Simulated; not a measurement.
## CaF2 (Fluorite, Fm-3m): optical mode 1 T1u to A2u single part against strain, fitted and tested on a withheld row

System: CaF2 (Fluorite, Fm-3m), 2 F and 1 Ca in the cell. From the study “CaF2 (Fluorite, Fm-3m): modes against biaxial strain in the (001) plane”.

Method: DFT LDA, scalar-relativistic, plane waves, PAW; PAW set soft_1. Settings shared by all rows: cutoff 420 eV, 8×8×8 k-mesh. These are harmonic frequencies at zero temperature: anharmonic shifts, linewidths and thermal expansion are left out. The PAW files were made for PBE; the program adapts parts of them to the functional of the run, but their partial waves stay those of PBE, an approximation that was not tested in this session. Only the zone centre was solved, so an instability at another wavevector cannot show here.

Without the LO-TO term; optical modes are counted from below at rest and tracked from member to member by their patterns, and modes that stay within 0.3 cm⁻¹ of each other stand once; the edges not held and the atoms are relaxed in each cell.

Results; the value marked ? is withheld:

```tsv
strain (%)	optical mode 1 T1u to A2u single part (cm⁻¹)
-4	320.80
-3	310.21
-2	299.52
-1	288.74
0	?
1	267.04
2	256.20
3	245.39
4	234.64
```

**Question.** Fit the rows given and predict the optical mode 1 T1u to A2u single part at strain = 0 %.

**Law.** A mode that keeps its pattern shifts smoothly with strain, linearly at first; a cubic holds the slope and its change. In symbols, ω = c0 + c1 x + c2 x² + c3 x³, x in %, with optical mode 1 T1u to A2u single part in cm⁻¹.

**Fit.** Least squares on 8 rows gives c0 = 277.903, c1 = -10.8499, c2 = -0.011434 and c3 = 0.0050168.

```tsv
strain (%)	computed	fit	computed − fit
-4	320.80	320.799	0.001
-3	310.21	310.214	-0.004
-2	299.52	299.517	0.003
-1	288.74	288.736	0.004
1	267.04	267.047	-0.007
2	256.20	256.198	0.002
3	245.39	245.386	0.004
4	234.64	234.642	-0.002
```

At zero strain the mode shifts by -10.8 cm⁻¹, or -3.9 %, for each percent of strain.

**Prediction.** At strain = 0 % the law predicts 277.903 cm⁻¹. The computed value is 277.87 cm⁻¹, 0.033 below the prediction (under 0.1 % of it). The row lies between fitted rows, so this is an interpolation. The miss is 8.8 times the rms residual of the fit, 0.004.

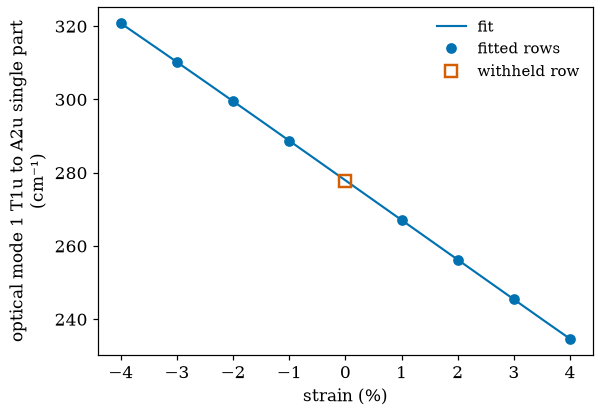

The rows, the fitted law and the withheld row.

Wall times in the study that this comes from, which may hold more runs than are used here (LDA, CaF2, 3 atoms, k-mesh 8×8×8, cutoff 420 eV), all on 4 threads of Intel Xeon at 2.50GHz (Skylake/Cascade Lake), shared host:

| run | runs | wall time |
| --- | --- | --- |
| cell relaxation | 10 | 2.3 to 13 s each |
| DFPT phonons | 9 | 16 to 82 s each |

[Logs are printed without paths, hosts, clocks, repeated set-up lines and the standing remarks that a program may print on its own settings, such as how far it seeks lower states.]

[Hosts, paths, dates, database ids (printed as entryN), source tags and the programs' standing remarks are cut or masked in the printed files.]
